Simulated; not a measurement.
C$_{2}$HClFNO: molecular dynamics

The run: molecular dynamics of C$_{2}$HClFNO, SMILES FC1N=C(Cl)O1. Method and program: RKS revPBE-d3bjatm/def2-SVP.

The geometry comes from this level: PBE0-D4/def2-TZVP. Figures and captions count atoms from 1; the log counts them from 0 in places.

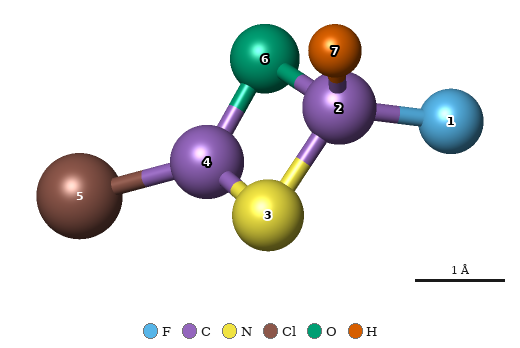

Fig. 1: The structure as given in the input (ball-and-stick view, seen at a tilt; atoms are numbered from 1 in the order of the input). Bond lengths as drawn: C–Cl 1.68 Å, C–F 1.33 Å, C–H 1.09 Å, C–N 1.28 to 1.46 Å and C–O 1.35 to 1.47 Å.

Input
```yaml
crystal:
  periodic: [false, false, false]
  atoms:
    - {symbol: F, position_ang: [-1.325953, 0.671170, 1.241443]}
    - {symbol: C, position_ang: [-0.256458, 0.022087, 0.802901]}
    - {symbol: N, position_ang: [0.701496, 0.815021, 0.046219]}
    - {symbol: C, position_ang: [0.385475, 0.009972, -0.893563]}
    - {symbol: Cl, position_ang: [0.958860, -0.191006, -2.456014]}
    - {symbol: O, position_ang: [-0.571613, -0.793614, -0.376478]}
    - {symbol: H, position_ang: [0.169395, -0.601631, 1.589891]}
basis:
  gaussian: {orbitals: def2-SVP}
hamiltonian: {xc: {name: revPBE}, dispersion: d3bjatm}
md: {timestep: 1 fs, n_steps: 20, ensemble: nvt_langevin, temperature: 1000, initial_velocities: maxwell_boltzmann, friction: 0.01, seed: 150}
```

Launched with:
```bash
dft run in.yaml --threads 4 --pin off --events-out ev --progress --plain --max-ram 10444MiB
```

What the program printed
```
Functional definition: revPBE
  name "revPBE"
  cite "Zhang & Yang, Phys. Rev. Lett. 80, 890 (1998) doi:10.1103/PhysRevLett.80.890"
  cite "Perdew, Burke & Ernzerhof, Phys. Rev. Lett. 77, 3865 (1996) doi:10.1103/PhysRevLett.77.3865"
  parameter kappa = 1.245
  parameter beta = 0.06672455060314922
  exchange = pbe_x(kappa = kappa, mu = beta*pi^2/3)
  correlation = pbe_c(beta = beta)
1032 factors; their error is unknown
mean field evaluation 1: about -20843.8156 eV, gradient 5.5e1 eV
mean field evaluation 2: about -20820.2249 eV, gradient 1.1e2 eV
mean field evaluation 4: about -20849.7483 eV, gradient 1.5e1 eV
mean field evaluation 8: about -20850.1999 eV, gradient 2.5e-1 eV
mean field evaluation 16: about -20850.1225 eV, gradient 2.8e-3 eV
mean field -20850.12248835 eV, -766.2278687261 hartree, gradient 2.6e-5 eV, S^2 0.000000; 0 other end points of the search recorded, 0 dependent functions left out
the calculation of the forces begins
reference -20850.12251508 eV, -766.2278697085 hartree; 27, 27 occupied and 66, 66 virtual orbitals, 1032 factors
md step     0: t =     0.00 fs  T =   857.1 K  F+E_penalty+E_count = -20850.49401296 eV  E_kin = 0.775560 eV  (29 SCF iters)
these checks for a lower state are left out or cut short: starts, cluster_reference, orbital_swaps, neighbouring_geometries, increment
1032 factors; their error is unknown
mean field -20850.09712870 eV, -766.2269367764 hartree, gradient 9.8e-6 eV, S^2 0.000000; 0 other end points of the search recorded, 0 dependent functions left out
[... from here on the field's lines of each further geometry are left out, up to the last ...]
md step     1: t =     1.00 fs  T =   710.9 K  F+E_penalty+E_count = -20850.46899067 eV  E_kin = 0.643230 eV  (32 SCF iters, 3 dispersion substeps)
md step     2: t =     2.00 fs  T =   748.0 K  F+E_penalty+E_count = -20850.42030417 eV  E_kin = 0.676766 eV  (31 SCF iters, 3 dispersion substeps)
md step     3: t =     3.00 fs  T =   738.7 K  F+E_penalty+E_count = -20850.37038865 eV  E_kin = 0.668420 eV  (31 SCF iters, 3 dispersion substeps)
md step     4: t =     4.00 fs  T =   651.7 K  F+E_penalty+E_count = -20850.33884026 eV  E_kin = 0.589654 eV  (33 SCF iters, 3 dispersion substeps)
md step     5: t =     5.00 fs  T =   727.7 K  F+E_penalty+E_count = -20850.33006470 eV  E_kin = 0.658417 eV  (32 SCF iters, 3 dispersion substeps)
md step     6: t =     6.00 fs  T =   684.9 K  F+E_penalty+E_count = -20850.32184803 eV  E_kin = 0.619693 eV  (32 SCF iters, 3 dispersion substeps)
md step     7: t =     7.00 fs  T =   708.2 K  F+E_penalty+E_count = -20850.29901911 eV  E_kin = 0.640804 eV  (33 SCF iters, 3 dispersion substeps)
md step     8: t =     8.00 fs  T =   679.9 K  F+E_penalty+E_count = -20850.26964260 eV  E_kin = 0.615171 eV  (33 SCF iters, 3 dispersion substeps)
md step     9: t =     9.00 fs  T =   647.3 K  F+E_penalty+E_count = -20850.23551211 eV  E_kin = 0.585656 eV  (35 SCF iters, 3 dispersion substeps)
md step    10: t =    10.00 fs  T =   703.3 K  F+E_penalty+E_count = -20850.21878913 eV  E_kin = 0.636361 eV  (34 SCF iters, 3 dispersion substeps)
md step    11: t =    11.00 fs  T =   747.2 K  F+E_penalty+E_count = -20850.22328015 eV  E_kin = 0.676040 eV  (34 SCF iters, 3 dispersion substeps)
md step    12: t =    12.00 fs  T =   673.5 K  F+E_penalty+E_count = -20850.22022052 eV  E_kin = 0.609379 eV  (34 SCF iters, 3 dispersion substeps)
md step    13: t =    13.00 fs  T =   631.7 K  F+E_penalty+E_count = -20850.20955833 eV  E_kin = 0.571553 eV  (34 SCF iters, 3 dispersion substeps)
md step    14: t =    14.00 fs  T =   661.4 K  F+E_penalty+E_count = -20850.20713095 eV  E_kin = 0.598476 eV  (33 SCF iters, 3 dispersion substeps)
md step    15: t =    15.00 fs  T =   678.4 K  F+E_penalty+E_count = -20850.22022346 eV  E_kin = 0.613803 eV  (33 SCF iters, 3 dispersion substeps)
md step    16: t =    16.00 fs  T =   775.8 K  F+E_penalty+E_count = -20850.24750799 eV  E_kin = 0.701964 eV  (34 SCF iters, 3 dispersion substeps)
md step    17: t =    17.00 fs  T =   833.1 K  F+E_penalty+E_count = -20850.28008725 eV  E_kin = 0.753776 eV  (31 SCF iters, 3 dispersion substeps)
md step    18: t =    18.00 fs  T =   885.3 K  F+E_penalty+E_count = -20850.30589671 eV  E_kin = 0.801053 eV  (32 SCF iters, 3 dispersion substeps)
md step    19: t =    19.00 fs  T =   899.3 K  F+E_penalty+E_count = -20850.32087233 eV  E_kin = 0.813712 eV  (35 SCF iters, 3 dispersion substeps)
the calculation of the forces begins
reference -20849.95695948 eV, -766.2217856523 hartree; 27, 27 occupied and 66, 66 virtual orbitals, 1032 factors
1032 factors; their error is unknown
mean field evaluation 192: about -20850.0327 eV, gradient 2.7e-1 eV
mean field -20849.95693272 eV, -766.2217846691 hartree, gradient 2.4e-5 eV, S^2 0.000000; 1 other end points of the search recorded, 0 dependent functions left out
the calculation of the forces begins
reference -20849.95695947 eV, -766.2217856523 hartree; 27, 27 occupied and 66, 66 virtual orbitals, 1032 factors
md step    20: t =    20.00 fs  T =   932.4 K  F+E_penalty+E_count = -20850.32834170 eV  E_kin = 0.843655 eV  (33 SCF iters, 3 dispersion substeps)
```

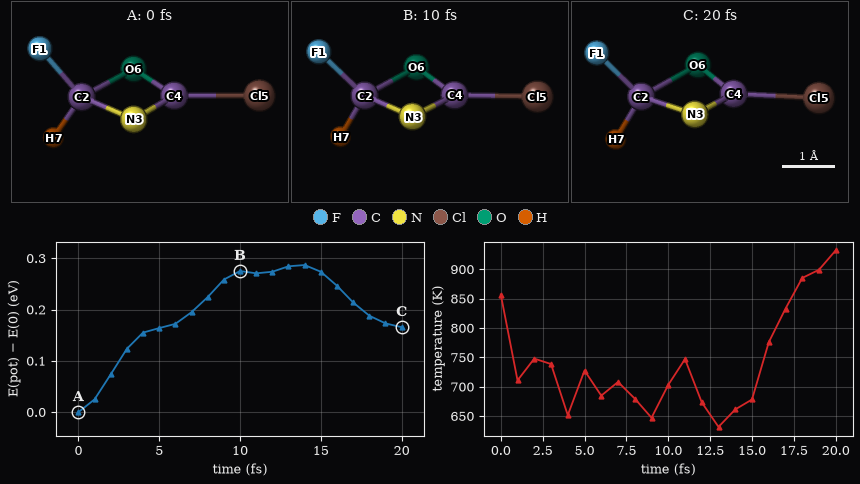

Fig. 2: Frames of the molecular dynamics (ball-and-stick, seen at an oblique angle) above the curves, on which the letters mark them. The trajectory kept here has 21 frames over 20 fs. The temperature starts at 857 K, ranges from 632 to 932 K and averages 766 K over the second half. The potential energy ends 0.166 eV above its first value. After an unweighted best fit of the last frame on the first, the root-mean-square displacement is 0.08 Å.

```
Total energy: -20850.32836845 eV, -766.2354346805 hartree
Atom 0 at    -1.416168     0.565275     1.279189 Å, force    -1.342438    -0.068896     0.269002 eV/Å
Atom 1 at    -0.322338     0.014904     0.816699 Å, force     0.433964     1.138675    -1.035250 eV/Å
Atom 2 at     0.513533     0.967676     0.044008 Å, force    -0.027989    -0.753700     1.118214 eV/Å
Atom 3 at     0.379335     0.057420    -0.851972 Å, force     0.042463     0.142352    -1.262291 eV/Å
Atom 4 at     1.132634    -0.069451    -2.346447 Å, force     0.504391    -0.090375    -1.075554 eV/Å
Atom 5 at    -0.509613    -0.884894    -0.487516 Å, force     0.008801     0.358121     1.695827 eV/Å
Atom 6 at     0.190183    -0.540031     1.599050 Å, force     0.380809    -0.726177     0.290053 eV/Å
Dipole moment:     0.065227    -0.257020     0.130749 e Å
```

Trajectory as extended XYZ (Å, eV, eV/Å), 21 frames, from step=0 to step=20
```
7
Properties=species:S:1:pos:R:3:forces:R:3 step=0 time_fs=0.0 energy=-20850.49401 temperature=857.1
F    -1.3260    0.6712    1.2414   -0.6627   0.3900   0.3424
C    -0.2565    0.0221    0.8029    0.0975   0.2271  -0.0917
N     0.7015    0.8150    0.0462    0.8432   1.2477   0.8132
C     0.3855    0.0100   -0.8936   -0.0275  -0.2519  -0.5220
Cl    0.9589   -0.1910   -2.4560    0.2705  -0.1004  -0.7601
O    -0.5716   -0.7936   -0.3765   -0.8203  -1.0975  -0.2601
H     0.1694   -0.6016    1.5899    0.2994  -0.4151   0.4783
7
Properties=species:S:1:pos:R:3:forces:R:3 step=1 time_fs=1.0 energy=-20850.46899 temperature=710.9
F    -1.3264    0.6652    1.2415   -0.8416   0.4554   0.3196
C    -0.2603    0.0271    0.7894    0.3555  -0.5694   1.0320
N     0.6843    0.8171    0.0465    1.1757   1.6714   0.8456
C     0.3873    0.0084   -0.8895   -0.0254  -0.3341  -0.9603
Cl    0.9651   -0.1877   -2.4482    0.3476  -0.1110  -0.8508
O    -0.5674   -0.7979   -0.3850   -0.9694  -1.1952  -0.1925
H     0.1793   -0.6109    1.5972   -0.0424   0.0828  -0.1935
7
Properties=species:S:1:pos:R:3:forces:R:3 step=2 time_fs=2.0 energy=-20850.42030 temperature=748.0
F    -1.3275    0.6592    1.2427   -0.9412   0.4601   0.2976
C    -0.2629    0.0307    0.7778    0.4692  -1.1933   1.9492
N     0.6680    0.8201    0.0482    1.4501   1.9191   0.6767
C     0.3891    0.0058   -0.8875   -0.0144  -0.2537  -1.1130
Cl    0.9715   -0.1834   -2.4405    0.4348  -0.1303  -0.9794
O    -0.5642   -0.8022   -0.3931   -1.0645  -1.2681  -0.1327
H     0.1927   -0.6213    1.6019   -0.3340   0.4663  -0.6985
7
Properties=species:S:1:pos:R:3:forces:R:3 step=3 time_fs=3.0 energy=-20850.37039 temperature=738.7
F    -1.3294    0.6536    1.2442   -0.9955   0.4332   0.2702
C    -0.2643    0.0343    0.7681    0.3731  -1.6123   2.5586
N     0.6520    0.8237    0.0512    1.6912   2.0507   0.3329
C     0.3899    0.0029   -0.8872    0.0161  -0.0551  -1.0407
Cl    0.9782   -0.1779   -2.4325    0.5309  -0.1508  -1.1418
O    -0.5609   -0.8076   -0.4017   -1.1294  -1.3024  -0.0577
H     0.2022   -0.6263    1.5988   -0.4864   0.6368  -0.9216
7
Properties=species:S:1:pos:R:3:forces:R:3 step=4 time_fs=4.0 energy=-20850.33884 temperature=651.7
F    -1.3310    0.6490    1.2455   -1.0381   0.4005   0.2476
C    -0.2647    0.0379    0.7603    0.1479  -1.8602   2.8639
N     0.6382    0.8290    0.0549    1.8392   1.9942  -0.1636
C     0.3903    0.0003   -0.8890    0.0170   0.2320  -0.7035
Cl    0.9844   -0.1721   -2.4244    0.6475  -0.1735  -1.3631
O    -0.5575   -0.8147   -0.4105   -1.1148  -1.2278   0.0113
H     0.2049   -0.6275    1.5858   -0.4987   0.6347  -0.8927
7
Properties=species:S:1:pos:R:3:forces:R:3 step=5 time_fs=5.0 energy=-20850.33006 temperature=727.7
F    -1.3331    0.6446    1.2474   -1.0380   0.3366   0.2160
C    -0.2646    0.0395    0.7540   -0.1722  -1.8451   2.8751
N     0.6269    0.8373    0.0591    1.8513   1.6905  -0.7463
C     0.3920   -0.0023   -0.8919   -0.0438   0.5840  -0.1651
Cl    0.9906   -0.1654   -2.4172    0.7699  -0.1989  -1.6036
O    -0.5548   -0.8234   -0.4188   -0.9818  -1.0294   0.0562
H     0.2027   -0.6246    1.5636   -0.3855   0.4624  -0.6323
7
Properties=species:S:1:pos:R:3:forces:R:3 step=6 time_fs=6.0 energy=-20850.32185 temperature=684.9
F    -1.3356    0.6397    1.2498   -1.0327   0.2625   0.1813
C    -0.2649    0.0394    0.7490   -0.4808  -1.6006   2.6627
N     0.6181    0.8478    0.0639    1.7316   1.1972  -1.3587
C     0.3942   -0.0043   -0.8955   -0.1285   0.9827   0.5004
Cl    0.9972   -0.1583   -2.4104    0.8946  -0.2258  -1.8586
O    -0.5520   -0.8327   -0.4265   -0.7897  -0.7610   0.0995
H     0.2001   -0.6158    1.5388   -0.1945   0.1450  -0.2266
7
Properties=species:S:1:pos:R:3:forces:R:3 step=7 time_fs=7.0 energy=-20850.29902 temperature=708.2
F    -1.3376    0.6343    1.2515   -1.0593   0.2048   0.1550
C    -0.2663    0.0383    0.7440   -0.6923  -1.2944   2.4247
N     0.6112    0.8586    0.0674    1.5294   0.7019  -1.8045
C     0.3949   -0.0052   -0.8974   -0.1728   1.2819   0.9617
Cl    1.0038   -0.1509   -2.4036    0.9980  -0.2477  -2.0731
O    -0.5491   -0.8434   -0.4340   -0.6069  -0.4623   0.1624
H     0.1981   -0.6069    1.5163    0.0039  -0.1842   0.1738
7
Properties=species:S:1:pos:R:3:forces:R:3 step=8 time_fs=8.0 energy=-20850.26964 temperature=679.9
F    -1.3392    0.6290    1.2532   -1.1115   0.1557   0.1455
C    -0.2693    0.0362    0.7400   -0.8274  -0.8788   2.0905
N     0.6053    0.8701    0.0693    1.2511   0.2044  -2.0485
C     0.3934   -0.0051   -0.8966   -0.1342   1.5017   1.1494
Cl    1.0108   -0.1433   -2.3970    1.0594  -0.2624  -2.1971
O    -0.5465   -0.8541   -0.4410   -0.4743  -0.1813   0.2379
H     0.1951   -0.6008    1.4927    0.2368  -0.5392   0.6223
7
Properties=species:S:1:pos:R:3:forces:R:3 step=9 time_fs=9.0 energy=-20850.23551 temperature=647.3
F    -1.3411    0.6240    1.2553   -1.2096   0.1349   0.1678
C    -0.2743    0.0345    0.7385   -0.8280  -0.4054   1.6233
N     0.6004    0.8828    0.0705    0.9003  -0.3605  -2.1734
C     0.3906   -0.0048   -0.8947   -0.0346   1.7404   1.2539
Cl    1.0182   -0.1365   -2.3904    1.0944  -0.2739  -2.2637
O    -0.5443   -0.8629   -0.4481   -0.4016   0.0462   0.3284
H     0.1901   -0.5985    1.4706    0.4791  -0.8817   1.0636
7
Properties=species:S:1:pos:R:3:forces:R:3 step=10 time_fs=10.0 energy=-20850.21879 temperature=703.3
F    -1.3438    0.6180    1.2566   -1.3726   0.1625   0.2252
C    -0.2817    0.0340    0.7385   -0.4744  -0.2602   1.3978
N     0.5958    0.8953    0.0699    0.5455  -0.8437  -2.1353
C     0.3882   -0.0029   -0.8919    0.0505   1.8944   1.2553
Cl    1.0258   -0.1297   -2.3836    1.1278  -0.2803  -2.3161
O    -0.5419   -0.8699   -0.4562   -0.3666   0.2332   0.4516
H     0.1905   -0.6028    1.4598    0.4897  -0.9058   1.1215
7
Properties=species:S:1:pos:R:3:forces:R:3 step=11 time_fs=11.0 energy=-20850.22328 temperature=747.2
F    -1.3463    0.6108    1.2573   -1.6122   0.2346   0.3174
C    -0.2908    0.0346    0.7390    0.2900  -0.5654   1.5760
N     0.5908    0.9060    0.0676    0.2366  -1.1435  -1.9444
C     0.3863    0.0003   -0.8871    0.1537   1.9423   1.0485
Cl    1.0340   -0.1224   -2.3767    1.1464  -0.2821  -2.3245
O    -0.5382   -0.8756   -0.4646   -0.3889   0.3515   0.6181
H     0.2032   -0.6109    1.4635    0.1745  -0.5374   0.7089
7
Properties=species:S:1:pos:R:3:forces:R:3 step=12 time_fs=12.0 energy=-20850.22022 temperature=673.5
F    -1.3495    0.6046    1.2581   -1.8209   0.2943   0.3940
C    -0.2997    0.0352    0.7401    1.0828  -0.9562   1.8778
N     0.5859    0.9154    0.0645   -0.0235  -1.3322  -1.6703
C     0.3845    0.0041   -0.8809    0.2653   1.8976   0.6862
Cl    1.0429   -0.1155   -2.3702    1.1356  -0.2766  -2.2670
O    -0.5348   -0.8808   -0.4725   -0.4077   0.4558   0.8049
H     0.2195   -0.6194    1.4758   -0.2317  -0.0828   0.1743
7
Properties=species:S:1:pos:R:3:forces:R:3 step=13 time_fs=13.0 energy=-20850.20956 temperature=631.7
F    -1.3534    0.5994    1.2588   -1.9754   0.3334   0.4530
C    -0.3066    0.0349    0.7430    1.6520  -1.1717   2.0121
N     0.5804    0.9236    0.0611   -0.1964  -1.4095  -1.3312
C     0.3835    0.0091   -0.8743    0.3461   1.7736   0.2767
Cl    1.0524   -0.1091   -2.3641    1.1086  -0.2644  -2.1816
O    -0.5312   -0.8845   -0.4794   -0.4171   0.5198   0.9870
H     0.2318   -0.6237    1.4907   -0.5179   0.2189  -0.2161
7
Properties=species:S:1:pos:R:3:forces:R:3 step=14 time_fs=14.0 energy=-20850.20713 temperature=661.4
F    -1.3577    0.5947    1.2599   -2.1106   0.3692   0.4973
C    -0.3121    0.0336    0.7483    1.9976  -1.2058   1.9737
N     0.5731    0.9301    0.0579   -0.2568  -1.3510  -0.9406
C     0.3828    0.0148   -0.8679    0.4098   1.5985  -0.1469
Cl    1.0626   -0.1030   -2.3584    1.0633  -0.2471  -2.0703
O    -0.5272   -0.8857   -0.4844   -0.4495   0.4908   1.1626
H     0.2367   -0.6200    1.5097   -0.6538   0.3453  -0.4757
7
Properties=species:S:1:pos:R:3:forces:R:3 step=15 time_fs=15.0 energy=-20850.22022 temperature=678.4
F    -1.3633    0.5905    1.2618   -2.1979   0.3923   0.5165
C    -0.3163    0.0322    0.7558    2.1325  -1.1038   1.7877
N     0.5645    0.9359    0.0555   -0.2547  -1.2348  -0.5775
C     0.3812    0.0221   -0.8636    0.4364   1.3853  -0.4662
Cl    1.0738   -0.0971   -2.3540    1.0003  -0.2231  -1.9416
O    -0.5237   -0.8855   -0.4879   -0.4611   0.4432   1.3028
H     0.2337   -0.6108    1.5301   -0.6556   0.3409  -0.6217
7
Properties=species:S:1:pos:R:3:forces:R:3 step=16 time_fs=16.0 energy=-20850.24751 temperature=775.8
F    -1.3703    0.5864    1.2640   -2.2158   0.3764   0.5225
C    -0.3195    0.0296    0.7657    2.1076  -0.8186   1.3830
N     0.5554    0.9425    0.0533   -0.2491  -1.1657  -0.2529
C     0.3796    0.0296   -0.8609    0.4380   1.1940  -0.6707
Cl    1.0857   -0.0916   -2.3510    0.9167  -0.1973  -1.7898
O    -0.5198   -0.8850   -0.4897   -0.4450   0.3950   1.4135
H     0.2277   -0.5976    1.5463   -0.5524   0.2163  -0.6056
7
Properties=species:S:1:pos:R:3:forces:R:3 step=17 time_fs=17.0 energy=-20850.28009 temperature=833.1
F    -1.3789    0.5817    1.2675   -2.1628   0.3307   0.5127
C    -0.3223    0.0263    0.7783    1.9212  -0.3551   0.6986
N     0.5465    0.9492    0.0504   -0.2519  -1.0909   0.1030
C     0.3793    0.0372   -0.8587    0.3718   0.9473  -0.8232
Cl    1.0977   -0.0859   -2.3491    0.8272  -0.1701  -1.6308
O    -0.5154   -0.8857   -0.4908   -0.3813   0.3903   1.5109
H     0.2194   -0.5807    1.5555   -0.3242  -0.0522  -0.3712
7
Properties=species:S:1:pos:R:3:forces:R:3 step=18 time_fs=18.0 energy=-20850.30590 temperature=885.3
F    -1.3896    0.5760    1.2721   -1.9800   0.2372   0.4556
C    -0.3231    0.0230    0.7919    1.4770   0.2333  -0.0841
N     0.5370    0.9555    0.0477   -0.2238  -0.9934   0.4466
C     0.3791    0.0445   -0.8572    0.2775   0.6920  -0.9329
Cl    1.1096   -0.0806   -2.3478    0.7341  -0.1420  -1.4717
O    -0.5115   -0.8860   -0.4911   -0.2905   0.3800   1.5938
H     0.2082   -0.5622    1.5638    0.0057  -0.4071  -0.0072
7
Properties=species:S:1:pos:R:3:forces:R:3 step=19 time_fs=19.0 energy=-20850.32087 temperature=899.3
F    -1.4024    0.5707    1.2757   -1.6729   0.0829   0.3611
C    -0.3227    0.0187    0.8046    0.9213   0.7796  -0.6739
N     0.5260    0.9616    0.0458   -0.1413  -0.8868   0.7686
C     0.3790    0.0512   -0.8552    0.1783   0.4453  -1.0662
Cl    1.1214   -0.0753   -2.3469    0.6247  -0.1154  -1.2869
O    -0.5095   -0.8854   -0.4899   -0.1668   0.3503   1.6605
H     0.1991   -0.5470    1.5791    0.2567  -0.6559   0.2367
7
Properties=species:S:1:pos:R:3:forces:R:3 step=20 time_fs=20.0 energy=-20850.32834 temperature=932.4
F    -1.4162    0.5653    1.2792   -1.3424  -0.0689   0.2690
C    -0.3223    0.0149    0.8167    0.4340   1.1387  -1.0353
N     0.5135    0.9677    0.0440   -0.0280  -0.7537   1.1182
C     0.3793    0.0574   -0.8520    0.0425   0.1424  -1.2623
Cl    1.1326   -0.0695   -2.3464    0.5044  -0.0904  -1.0756
O    -0.5096   -0.8849   -0.4875    0.0088   0.3581   1.6958
H     0.1902   -0.5400    1.5991    0.3808  -0.7262   0.2901
```

Summary

```csv
quantity,value
outcome,finished
mean temperature over the second half,766 K
trajectory,"20 steps, 20 fs"
ensemble,nvt_langevin
temperature in the input,1000 K
time step,1 fs
potential energy (last step),−20850.3284 eV
mean-field energy (last step),−20849.9570 eV
dispersion energy (last step),−0.3714 eV
SCF solution under orbital rotations (last step),stable
largest force (length of the vector) (last step),1.733 eV/Å
dipole moment (last step),1.42 D
hardware,"4 threads of Intel Xeon, 15 GiB of memory available, shared host"
wall time,12 s (CPU time 41 s)
peak memory,0.15 GiB
```

Remarks

So short a trajectory is not equilibrated. The logged temperature at the start can lie below the typed one, since it is counted over all degrees of freedom.
